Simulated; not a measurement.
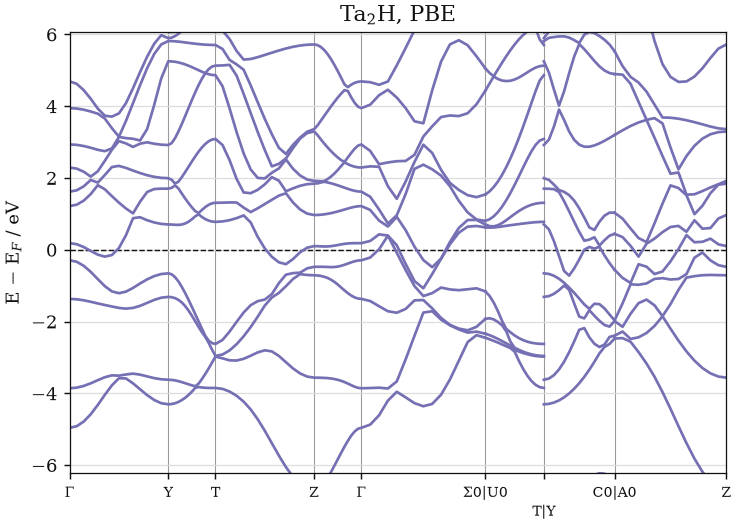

Band structure. Energies are counted from the Fermi level.

System: Ta₂H, space group Fmmm, 3 atoms in the cell.

```cif
data_structure
_symmetry_space_group_name_H-M 'P 1'
_symmetry_Int_Tables_number 1
_cell_length_a 6.0871
_cell_length_b 5.6714
_cell_length_c 2.9868
_cell_angle_alpha 83.163
_cell_angle_beta 67.682
_cell_angle_gamma 29.156
_cell_volume 40.98
loop_
_atom_site_label
_atom_site_type_symbol
_atom_site_fract_x
_atom_site_fract_y
_atom_site_fract_z
_atom_site_occupancy
Ta1 Ta 0.86405 0.86405 0.13595 1
Ta2 Ta 0.13595 0.13595 0.86405 1
H1 H 0.50000 0.50000 0.50000 1
```

Method: DFT PBE, scalar-relativistic, plane waves, PAW, no spin polarisation, 18×18×18 k mesh, 420 eV cutoff, Gaussian smearing of 0.1 eV.

Question: Is there a gap at the Fermi level?

Answer: A metal: 3 bands cross the Fermi level along this path.

Question: Which levels at Y lie nearest to the Fermi level?

Answer: At Y the nearest levels lie 0.66 eV below and 0.70 eV above the Fermi level.

The structure is an invented one, so it need not be a known or stable phase. Spin-orbit coupling is left out, which matters for Ta.

Timing: the PBE single point behind this (3 atoms in its input) took 67 s on one thread of Intel Xeon 6975P-C (Granite Rapids), with a peak memory of 1.1 GiB. The command was `dft run input.yaml --threads 1 --pin off --max-ram 2560MiB --backend cpu --events-out ev --progress --plain --runs-dir out`. The host was shared with other jobs. The program was a development build.
